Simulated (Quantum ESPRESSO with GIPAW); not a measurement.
# Chemical-shift anisotropy of ⁷⁷Se in K₃NaSe₂O₈

K₃NaSe₂O₈ (space group P3̄m1, No. 164). Shieldings were computed by the GIPAW method with PBEsol in Quantum ESPRESSO, after the atoms had been relaxed in the given cell. The plot shows what the Se site would give in a powder that doesn't spin, from the shielding tensor alone; couplings to other nuclei are left out, and 1.8 ppm of broadening is added. No reference line is used, so all values count from the isotropic shift.

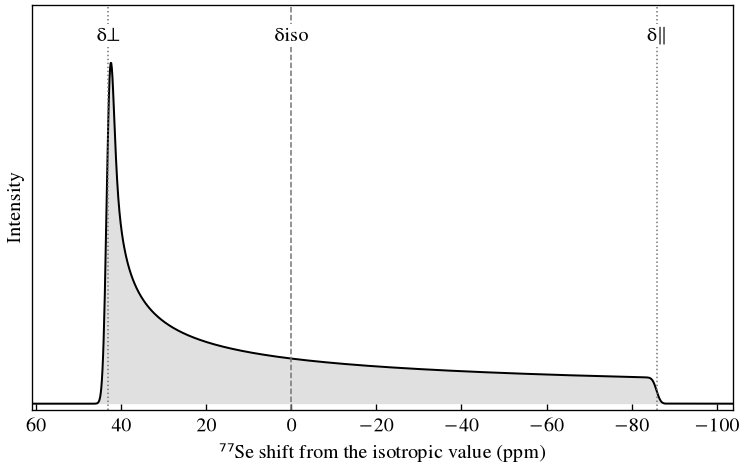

Each Se atom has four O at 1.65 to 1.67 Å. Two of the three principal shifts coincide, so the pattern has one high edge at δ⊥ = 42.9 ppm, where the field lies across the unique axis, and runs out at δ∥ = −85.8 ppm, where it lies along it. Far more crystallites have the axis across the field than along it, which is why the edge at δ⊥ is the high one. The span is 128.7 ppm. Fast spinning at the magic angle would gather all this into one line at zero, the mean of the three.

Measured cost of this study's runs, whether or not they are used above (PBEsol, K3NaSe2O8, 14 atoms, k-mesh 4×4×3, cutoff 75 Ry), all on 4 MPI ranks of Arm Neoverse V1, shared host:

| program | run | wall time |
| --- | --- | --- |
| Quantum ESPRESSO's pw.x | SCF | 7.9 min |
| Quantum ESPRESSO's gipaw.x | NMR shieldings | 39 min |

Each time is that of one step. Some steps read the files of earlier runs, which need not all be listed here.

[This study's Quantum ESPRESSO runs used a patched development version (8.0dev).]
